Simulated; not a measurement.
## H_O (+1) in a 44-atom cell of In2Si2O7 (C2/m)

Wanted: the geometry of H_O at charge +1 in In2Si2O7 (C2/m), and the states that it brings. We take a cell of 44 host atoms with 1 O taken out and 1 H put in.

Calculated with an electronic-structure code; plane-wave PAW DFT, PBEsol; relaxation and single points of a defect supercell at fixed charge in a uniform background.

### 1. Set-up

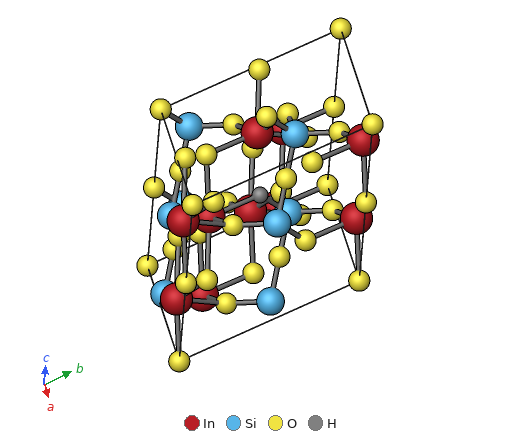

The starting structure, seen slightly off an axis (indium red, silicon blue, oxygen yellow, hydrogen grey). Bonds to atoms that aren't drawn are left out. Some periodic images of atoms are drawn too.

The cell holds 44 atoms: 8 In, 8 Si, 27 O and 1 H. Cell: a = 9.855 Å, b = 7.251 Å, c = 10.900 Å, α = 62.0°, β = 50.8°, γ = 77.5°. It derives from In2Si2O7 (space group C2/m). Nearest the centre at fractional (0.570, 0.649, 0.587): H28 at 0.00 Å, Si11 at 1.64 Å, In8 at 2.12 Å, In2 at 2.24 Å, O35 at 2.64 Å, O18 at 2.66 Å, O21 at 2.71 Å, O43 at 2.72 Å. The cell carries charge +1.

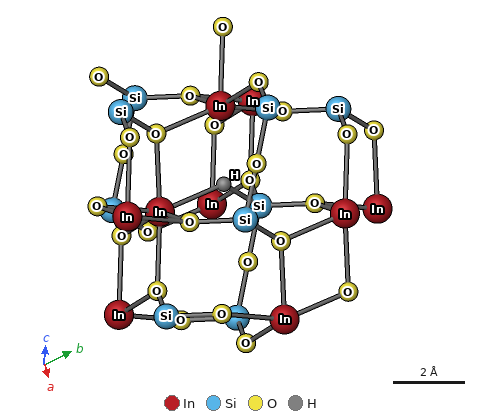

The atoms within 5 Å of the centre.

Known beforehand: the electronic dielectric constant, principal values (3.35, 3.50, 3.70), and the static one, principal values (8.21, 8.85, 11.48), computed on the host (DFPT, PBEsol).

The cell's shortest repeat is 7.3 Å.

### 2. Relaxing the atoms, PBEsol

Each atom starts 0.08 Å or so off its site in a random direction. Forces are taken at one point at (¼, ¼, ¼). The cell holds 1 electron fewer than the neutral one, with a uniform background that keeps it neutral on the whole.

qp1.relax/input.yaml reads:

```yaml
crystal:
  lattice:
    - [-1.04047277, 8.64923477, 4.60844663]
    - [5.59263573, 0.0, 4.6144771]
    - [6.6331085, 8.64923477, 0.00603047]
  atoms:
    - { symbol: In, position: [0.34620636, 0.65379364, 0.34620636] }
    - { symbol: In, position: [0.34620636, 0.65379364, 0.84620636] }
    - { symbol: In, position: [0.84620636, 0.15379364, 0.34620636] }
    - { symbol: In, position: [0.84620636, 0.15379364, 0.84620636] }
    - { symbol: In, position: [0.15379364, 0.84620636, 0.15379364] }
    - { symbol: In, position: [0.15379364, 0.84620636, 0.65379364] }
    - { symbol: In, position: [0.65379364, 0.34620636, 0.15379364] }
    - { symbol: In, position: [0.65379364, 0.34620636, 0.65379364] }
    - { symbol: Si, position: [0.09404068, 0.31571502, 0.40595932] }
    - { symbol: Si, position: [0.09404068, 0.31571502, 0.90595932] }
    - { symbol: Si, position: [0.59404068, 0.81571502, 0.40595932] }
    - { symbol: Si, position: [0.59404068, 0.81571502, 0.90595932] }
    - { symbol: Si, position: [0.40595932, 0.18428498, 0.09404068] }
    - { symbol: Si, position: [0.40595932, 0.18428498, 0.59404068] }
    - { symbol: Si, position: [0.90595932, 0.68428498, 0.09404068] }
    - { symbol: Si, position: [0.90595932, 0.68428498, 0.59404068] }
    - { symbol: O, position: [0.43014603, 0.35124674, 0.41306831] }
    - { symbol: O, position: [0.43014603, 0.35124674, 0.91306831] }
    - { symbol: O, position: [0.93014603, 0.85124674, 0.41306831] }
    - { symbol: O, position: [0.93014603, 0.85124674, 0.91306831] }
    - { symbol: O, position: [0.41306831, 0.80553892, 0.43014603] }
    - { symbol: O, position: [0.41306831, 0.80553892, 0.93014603] }
    - { symbol: O, position: [0.91306831, 0.30553892, 0.43014603] }
    - { symbol: O, position: [0.91306831, 0.30553892, 0.93014603] }
    - { symbol: O, position: [0.06985397, 0.14875326, 0.08693169] }
    - { symbol: O, position: [0.06985397, 0.14875326, 0.58693169] }
    - { symbol: O, position: [0.56985397, 0.64875326, 0.08693169] }
    - { symbol: H, position: [0.56985397, 0.64875326, 0.58693169] }
    - { symbol: O, position: [0.08693169, 0.69446108, 0.06985397] }
    - { symbol: O, position: [0.08693169, 0.69446108, 0.56985397] }
    - { symbol: O, position: [0.58693169, 0.19446108, 0.06985397] }
    - { symbol: O, position: [0.58693169, 0.19446108, 0.56985397] }
    - { symbol: O, position: [0.25, 0.25, 0.25] }
    - { symbol: O, position: [0.25, 0.25, 0.75] }
    - { symbol: O, position: [0.75, 0.75, 0.25] }
    - { symbol: O, position: [0.75, 0.75, 0.75] }
    - { symbol: O, position: [0.33731035, 0.94518124, 0.16268965] }
    - { symbol: O, position: [0.33731035, 0.94518124, 0.66268965] }
    - { symbol: O, position: [0.83731035, 0.44518124, 0.16268965] }
    - { symbol: O, position: [0.83731035, 0.44518124, 0.66268965] }
    - { symbol: O, position: [0.16268965, 0.55481876, 0.33731035] }
    - { symbol: O, position: [0.16268965, 0.55481876, 0.83731035] }
    - { symbol: O, position: [0.66268965, 0.05481876, 0.33731035] }
    - { symbol: O, position: [0.66268965, 0.05481876, 0.83731035] }
  host:
    repeats: [1, 1, 1]
    atoms:
      - { symbol: In, position: [0.34620636, 0.65379364, 0.34620636] }
      - { symbol: In, position: [0.34620636, 0.65379364, 0.84620636] }
      # ... 42 more atoms of the perfect host
total_charge: 1
basis:
  ecutwfc: 420
  xc_grid: 2
hamiltonian:
  xc: pbesol
kpoints:
  mp_grid: { grid: [1, 1, 1], shift: [0.25, 0.25, 0.25] }
scf:
  occupations: { method: fixed }
  max_iter: 100
output:
  forces: true
  charged_corrections:
    epsilon: [[3.69, 0.0, 0.05], [0.0, 3.5, 0.0], [0.05, 0.0, 3.36]]
    static_epsilon: [[11.04, 0.0, -1.11], [0.0, 8.85, 0.0], [-1.11, 0.0, 8.65]]
    defect_position: [0.569902, 0.648773, 0.585768]
relax:
  f_tol: 0.01
  max_steps: 80
  random_displacement: { amplitude: 0.08, seed: 7490 }
checkpoint:
  write: "../qp1.relax.run"
  compress: false
  write_wavefunctions: true
  write_every: 100000
```

Started as:

```bash
dft run input.yaml --threads 8 --pin off --max-ram 13189MiB --backend cpu --events-out ev --progress --plain --runs-dir out
```

Numbers of over 12 decimals in the logs are rounded to 6 here.

Output:

```text
[... repeated set-up lines and file paths are left out, and long positions are rounded to six places ...]
Engine: dft, aarch64-unknown-linux-gnu
Pseudopotentials: kind: paw
Pseudopotential: In, paw, valence charge 13, recommended cutoff 420 eV (normal), In.paw
Pseudopotential: Si, paw, valence charge 4, recommended cutoff 420 eV (normal), Si.paw
Pseudopotential: O, paw, valence charge 6, recommended cutoff 420 eV (normal), O.paw
Pseudopotential: H, paw, valence charge 1, recommended cutoff 420 eV (normal), H.paw
Functional definition: PBEsol
  exchange = pbesol_x
  correlation = pbesol_c
Crystal: 44 atoms, lattice volume = 528.894 Å³
Basis set: ecut = 420 eV, 10349 PW (Γ), exchange–correlation on 144×100×150 points (8 copies of the dense FFT grid, shifted against one another)
Bands: 193, of which v1, the nominal top of the filled ones, is band 149 counted from 1 (148 counted from 0)
Symmetry: 1 space group operations
k-points: 1
Non-local potential: In, projectors of the file, l = 0: 2, l = 1: 2, l = 2: 2, l = 3: 2
Non-local potential: Si, projectors of the file, l = 0: 2, l = 1: 2, l = 2: 2
Non-local potential: O, projectors of the file, l = 0: 2, l = 1: 2, l = 2: 1
Non-local potential: H, projectors of the file, l = 0: 2, l = 1: 1
PAW form: soft (Blöchl's): semilocal exchange-correlation on the pseudo side does not see the compensation charge
PAW frozen core: In, regenerated for the run's functional, and the local potential with it (the file was generated under x = pbe(κ = 0.804, μ = 0.219515), c = pbe(β = 0.066725))
PAW frozen core: Si, regenerated for the run's functional, and the local potential with it (the file was generated under x = pbe(κ = 0.804, μ = 0.219515), c = pbe(β = 0.066725))
PAW frozen core: O, regenerated for the run's functional, and the local potential with it (the file was generated under x = pbe(κ = 0.804, μ = 0.219515), c = pbe(β = 0.066725))
PAW one-centre angular grid: In, 590 points (default); XC on 64 Gauss nodes
PAW one-centre angular grid: Si, 110 points (default); XC on 64 Gauss nodes
PAW one-centre angular grid: O, 110 points (default); XC on 64 Gauss nodes
PAW one-centre angular grid: H, 110 points (default); XC on 64 Gauss nodes
Initial density: superposition of atomic densities (neutral atoms scaled as one to the charged cell's electrons: chi_scale 0, normalization atom), corrected by the library's trained network
Initial wavefunctions: pseudopotential atomic-orbital guess
Functional: x = pbesol(κ = 0.804, μ = 0.123457), c = pbesol(β = 0.046)
SCF iter   1: F=—  HF=-64367.564849 eV  |F-HF|=—  |Δ(HF+E_count)|=         —  Δρ=9.13e-3  dr2=5.79e-1  ethr=1.77e-3  ⟨swp⟩=5.0  Hψ=635  notcnv=0  defer=42
preconditioner: auto → Resta (q_TF=auto, 2.480 Å⁻¹)  ε∞=3.9  [insulator: Δε(μ)=3.065 eV  Ē_g=16.504 eV  n_scr=134 (ndim 8)  ℏωp=27.9 eV  f_vac=0.052  ε∞_Penn≈3.9]
SCF iter   2: F=—  HF=-64367.398606 eV  |F-HF|=—  |Δ(HF+E_count)|=   1.66e-1  Δρ=2.49e-3  dr2=9.08e-2  ethr=1.94e-4  ⟨swp⟩=2.0  Hψ=271  notcnv=0  defer=42
SCF iter   3: F=—  HF=-64367.371546 eV  |F-HF|=—  |Δ(HF+E_count)|=   2.71e-2  Δρ=1.28e-3  dr2=1.80e-2  ethr=3.05e-5  ⟨swp⟩=3.0  Hψ=281  notcnv=0  defer=42
SCF iter   4: F=—  HF=-64367.365794 eV  |F-HF|=—  |Δ(HF+E_count)|=   5.75e-3  Δρ=5.50e-4  dr2=1.50e-3  ethr=6.04e-6  ⟨swp⟩=3.0  Hψ=280  notcnv=0  defer=42
SCF iter   5: F=—  HF=-64367.365626 eV  |F-HF|=—  |Δ(HF+E_count)|=   1.68e-4  Δρ=2.82e-4  dr2=3.86e-4  ethr=5.03e-7  ⟨swp⟩=2.0  Hψ=340  notcnv=0  defer=42
SCF iter   6: F=—  HF=-64367.365599 eV  |F-HF|=—  |Δ(HF+E_count)|=   2.78e-5  Δρ=7.83e-5  dr2=3.18e-5  ethr=1.30e-7  ⟨swp⟩=2.0  Hψ=300  notcnv=0  defer=42
SCF iter   7: F=—  HF=-64367.365611 eV  |F-HF|=—  |Δ(HF+E_count)|=   1.24e-5  Δρ=3.39e-5  dr2=5.44e-6  ethr=1.07e-8  ⟨swp⟩=2.0  Hψ=294  notcnv=0  defer=42
SCF iter   8: F=-64367.365613 eV  HF=-64367.365613 eV  |F-HF|=4.81e-8  |Δ(HF+E_count)|=   2.15e-6  Δρ=1.56e-5  dr2=1.13e-6  ethr=8.39e-10  ⟨swp⟩=4.0  Hψ=577  notcnv=0
SCF 1 converged in 8 iterations: F = -64367.365613 eV  dr2 = 1.13e-6
  greatest PAW one-centre occupation: 0.991 electrons in one spin orbital (limit 2), on the In atom at site 3 (counted from 0), in its partial waves of l = 2
relax step   1: F+E_penalty+E_count = -64367.36561307 eV  Δ(F+E_penalty+E_count) = +0.000e0 eV  max|allowed force component| = 4.171e0 eV/Å  Δτ_max = 0.0000 Å  (8 SCF iters, dr2 threshold 2.50e-6 eV, accepted)
[... the SCF cycles and remarks between the steps are left out from here to the last step ...]
relax step   2: F+E_penalty+E_count = -64369.56206081 eV  Δ(F+E_penalty+E_count) = -2.196e0 eV  max|allowed force component| = 2.661e0 eV/Å  Δτ_max = 0.1967 Å  (7 SCF iters, dr2 threshold 1.00e-4 eV, accepted)
relax step   3: F+E_penalty+E_count = -64370.42745191 eV  Δ(F+E_penalty+E_count) = -8.654e-1 eV  max|allowed force component| = 8.032e-1 eV/Å  Δτ_max = 0.1152 Å  (6 SCF iters, dr2 threshold 1.00e-4 eV, accepted)
relax step   4: F+E_penalty+E_count = -64370.58721618 eV  Δ(F+E_penalty+E_count) = -1.598e-1 eV  max|allowed force component| = 1.978e-1 eV/Å  Δτ_max = 0.2000 Å  (6 SCF iters, dr2 threshold 5.88e-5 eV, accepted)
relax step   5: F+E_penalty+E_count = -64370.59413004 eV  Δ(F+E_penalty+E_count) = -6.914e-3 eV  max|allowed force component| = 1.171e-1 eV/Å  Δτ_max = 0.0675 Å  (7 SCF iters, dr2 threshold 2.45e-6 eV, accepted)
relax step   6: F+E_penalty+E_count = -64370.59880383 eV  Δ(F+E_penalty+E_count) = -4.674e-3 eV  max|allowed force component| = 6.681e-2 eV/Å  Δτ_max = 0.0286 Å  (7 SCF iters, dr2 threshold 8.57e-7 eV, accepted)
relax step   7: F+E_penalty+E_count = -64370.60023782 eV  Δ(F+E_penalty+E_count) = -1.434e-3 eV  max|allowed force component| = 1.253e-2 eV/Å  Δτ_max = 0.0153 Å  (5 SCF iters, dr2 threshold 1.45e-6 eV, accepted)
SCF iter   1: F=—  HF=-64370.600305 eV  |F-HF|=—  |Δ(HF+E_count)|=         —  Δρ=1.70e-4  dr2=9.36e-5  ethr=1.98e-7  ⟨swp⟩=4.0  Hψ=399  notcnv=0  defer=42
SCF iter   2: F=—  HF=-64370.600279 eV  |F-HF|=—  |Δ(HF+E_count)|=   2.52e-5  Δρ=7.41e-5  dr2=1.65e-5  ethr=3.14e-8  ⟨swp⟩=2.0  Hψ=237  notcnv=0  defer=36
SCF iter   3: F=—  HF=-64370.600275 eV  |F-HF|=—  |Δ(HF+E_count)|=   4.39e-6  Δρ=1.90e-5  dr2=1.47e-6  ethr=5.54e-9  ⟨swp⟩=2.0  Hψ=277  notcnv=0  defer=36
SCF iter   4: F=—  HF=-64370.600275 eV  |F-HF|=—  |Δ(HF+E_count)|=   1.03e-7  Δρ=9.68e-6  dr2=4.00e-7  ethr=4.93e-10  ⟨swp⟩=2.0  Hψ=302  notcnv=0  defer=36
SCF iter   5: F=-64370.600275 eV  HF=-64370.600275 eV  |F-HF|=1.35e-9  |Δ(HF+E_count)|=   6.19e-8  Δρ=1.82e-6  dr2=1.96e-8  ethr=3.36e-11  ⟨swp⟩=2.0  Hψ=636  notcnv=0
SCF 8 converged in 5 iterations: F = -64370.600275 eV  dr2 = 1.96e-8
relax step   8: F+E_penalty+E_count = -64370.60027477 eV  Δ(F+E_penalty+E_count) = -3.695e-5 eV  max|allowed force component| = 4.694e-3 eV/Å  Δτ_max = 0.0020 Å  (5 SCF iters, accepted)
NSCF: frozen V_eff on 1 k-points
the band table was solved once a step of the walk had ended and its energy, with any forces and stress, was formed, with the checks that follow a solve (945 applications of the Hamiltonian). They found nothing against the state; [...]
SCF converged after 5 iterations
Free energy (F): -64370.600275 eV
Harris-Foulkes:  -64370.600275 eV  (|F-HF|=1.35e-9)
Internal energy: -64370.600275 eV  (E = F + TS)
E sigma→0 (E₀):  -64370.600275 eV
Fermi energy:    6.152642 eV
--- Per-component energies (eV) ---
  E_band       = -532.903577
  E_kinetic    = 7093.171325
  E_local      = -20453.200302  (includes V_loc(G=0)·N_el)
  E_nonlocal   = 4482.472679
  E_hartree    = 7772.608557
  E_xc         = -4106.110095
  E_vxc        = -3694.148494  (∫ρ·V_xc dr)
  E_paw        = -40847.394511  (= ΣΔE_a)
  E_vpaw       = -3506.482674  (= ΣTr[D̂ρ^β])
  E_aug_tail   = 0.066424  (compensation charges beyond the density's cutoff)
  E_ewald      = -18315.306831
  E_core_change = 3.092479  (= ΣΔE_core)
  E_smearing   = -0.000000  (= −TS)
  E_closure    = 0.000000  (closes the sum)
  E_deformation_potential = 15.181766  (in the stress; not in F)
  Σ components = -64370.600275   (vs F -64370.600275, Δ=0.00e0)
--- Forces (eV/Å), atoms counted from 1 ---
  atom   1  In     0.00034276    -0.00035171     0.00069864
  atom   2  In    -0.00469366     0.00103232     0.00192643
  [... 5 atoms left out ...]
  atom   8  In     0.00296092    -0.00166547     0.00093901
  [... 2 atoms left out ...]
  atom  11  Si     0.00139477     0.00205059    -0.00089987
  [... 6 atoms left out ...]
  atom  18  O      0.00084543     0.00078338    -0.00082271
  atom  19  O     -0.00018851     0.00092941     0.00032262
  [... 1 atom left out ...]
  atom  21  O     -0.00108271    -0.00133854    -0.00062617
  [... 6 atoms left out ...]
  atom  28  H     -0.00284828    -0.00077544     0.00072697
  [... 6 atoms left out ...]
  atom  35  O      0.00000513    -0.00052442    -0.00063296
  [... 2 atoms left out ...]
  atom  38  O      0.00076785    -0.00094488     0.00076491
  [... 4 atoms left out ...]
  atom  43  O     -0.00017469    -0.00043881     0.00050540
  [... 1 atom left out ...]
  max |Σ_I F_I| component: 3.38e-5 eV/Å
--- Charged-cell corrections in eV (Makov–Payne, q = +1.000 e, ε = [[11.040, 0.000, -1.110], [0.000, 8.850, 0.000], [-1.110, 0.000, 8.650]]) ---
  F (periodic)     = -64370.600275  (uncorrected; the corrections below are reported, never added to it)
  E_corr1          = +0.267753  (monopole, q²α_M/2ε̄L, of the cell on which ε is isotropic)
  F Makov-Payne    = -64370.332521  (F + E_corr1; no measured alignment; for a localised charge, not one spread in a band: unchecked)
  no potential alignment in this run, which stands beside a crystal: run the host's input off dft write-host-input, and read the two finished runs by dft place-levels (neither reads a slab, a wire or a sheet, whose cell leaves a vacuum)
--- Band table (eV) ---
  k-point 0: bands = ["-12.7122", "-12.5282", "-12.3942", "-12.3526", [... 185 left out ...] "17.0420", "17.0926", "17.1531", "17.2337"]
--- Relaxed structure (8 steps of the walk, 8 accepted, 0 SCFs on fresh bases) ---
  F+E_penalty+E_count = -64370.60027477 eV   max|allowed force component| = 4.694e-3 eV/Å
  atoms:
    - { symbol: In, position: [0.344389, 0.649320, 0.349050] }
    - { symbol: In, position: [0.322138, 0.645339, 0.876089] }
    [... 5 atoms left out ...]
    - { symbol: In, position: [0.660497, 0.328599, 0.656548] }
    [... 2 atoms left out ...]
    - { symbol: Si, position: [0.593409, 0.824483, 0.397876] }
    [... 6 atoms left out ...]
    - { symbol: O, position: [0.441852, 0.362111, 0.896808] }
    - { symbol: O, position: [0.919422, 0.846907, 0.420099] }
    [... 1 atom left out ...]
    - { symbol: O, position: [0.408406, 0.799590, 0.436240] }
    [... 6 atoms left out ...]
    - { symbol: H, position: [0.585685, 0.654892, 0.558616] }
    [... 6 atoms left out ...]
    - { symbol: O, position: [0.741151, 0.755984, 0.243482] }
    [... 2 atoms left out ...]
    - { symbol: O, position: [0.353580, 0.927332, 0.660295] }
    [... 4 atoms left out ...]
    - { symbol: O, position: [0.665736, 0.055205, 0.335860] }
    [... 1 atom left out ...]
```

Wall time 34 s (8 threads of Arm Neoverse N1, shared host); peak memory 1 GiB.

Step by step:

| step | energy less that of the first step (eV) | largest force component (eV/Å) |
| --- | --- | --- |
| 1 | 0.0000 | 4.1714 |
| 2 | -2.1964 | 2.6610 |
| 3 | -3.0618 | 0.8032 |
| 4 | -3.2216 | 0.1978 |
| 5 | -3.2285 | 0.1171 |
| 6 | -3.2332 | 0.0668 |
| 7 | -3.2346 | 0.0125 |
| 8 | -3.2347 | 0.0047 |

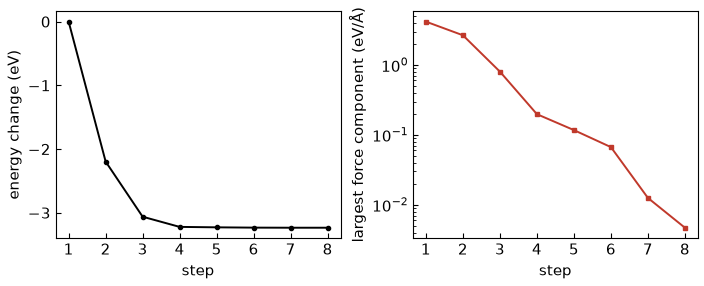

Energy and largest force along the relaxation.

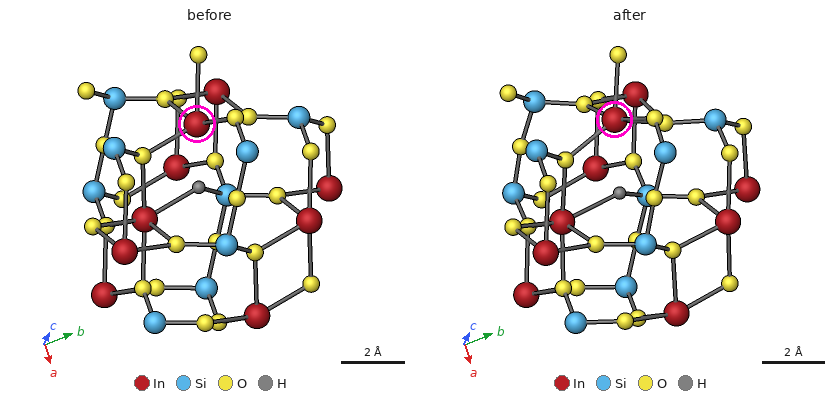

Before and after: the atoms that start within 5 Å of the centre. In2, which moves most, is ringed if it is among them.

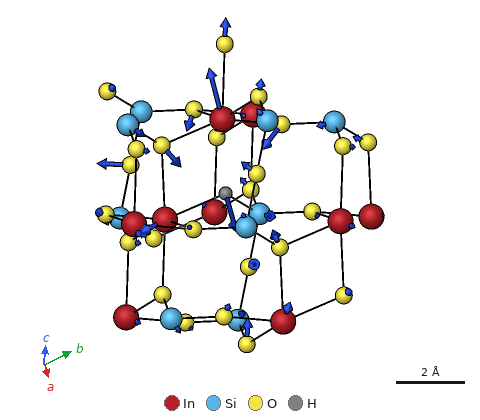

Displacements in the relaxation from the typed sites near the centre, exaggerated, the mean shift taken out; the longest in the cell stands for 0.24 Å.

The atoms that moved most (Å, from the sites as typed, ahead of the random displacement, the mean shift of all atoms taken out):

| atom | dx | dy | dz | length |
| --- | --- | --- | --- | --- |
| In2 | 0.184 | 0.046 | -0.145 | 0.239 |
| H28 | -0.162 | -0.112 | 0.105 | 0.223 |
| O33 | 0.010 | -0.158 | 0.153 | 0.220 |
| O38 | -0.125 | 0.116 | -0.003 | 0.170 |
| O34 | -0.059 | 0.037 | -0.130 | 0.148 |
| O35 | 0.007 | -0.137 | -0.009 | 0.137 |
| O18 | -0.051 | -0.043 | 0.108 | 0.127 |
| In8 | -0.079 | 0.078 | -0.046 | 0.120 |

The largest force component ends at 0.0047 eV/Å, within the tolerance of 0.01 eV/Å. The energy fell by 3.23 eV, counted from the randomly displaced start.

Neighbours of H28 at the end:

| atom | distance (Å) |
| --- | --- |
| Si11 | 1.561 |
| In8 | 2.269 |
| O35 | 2.479 |
| O21 | 2.602 |
| O43 | 2.625 |
| In2 | 2.685 |
| O38 | 2.694 |
| O18 | 2.728 |

(Part 1 of 2 ends here.)

[Logs are printed without paths, hosts, clocks, repeated set-up lines and the standing remarks that a program may print on its own settings, such as how far it seeks lower states.]

[Hosts, paths, dates, database ids (printed as entryN), source tags and the programs' standing remarks are cut or masked in the printed files.]

[A defect's name tells the site on which it was built; relaxed atoms can leave that site.]

[For some hosts the program warned that the k-mesh of the response run may be too coarse for force constants and the static dielectric constant; such warnings are not shown here.]
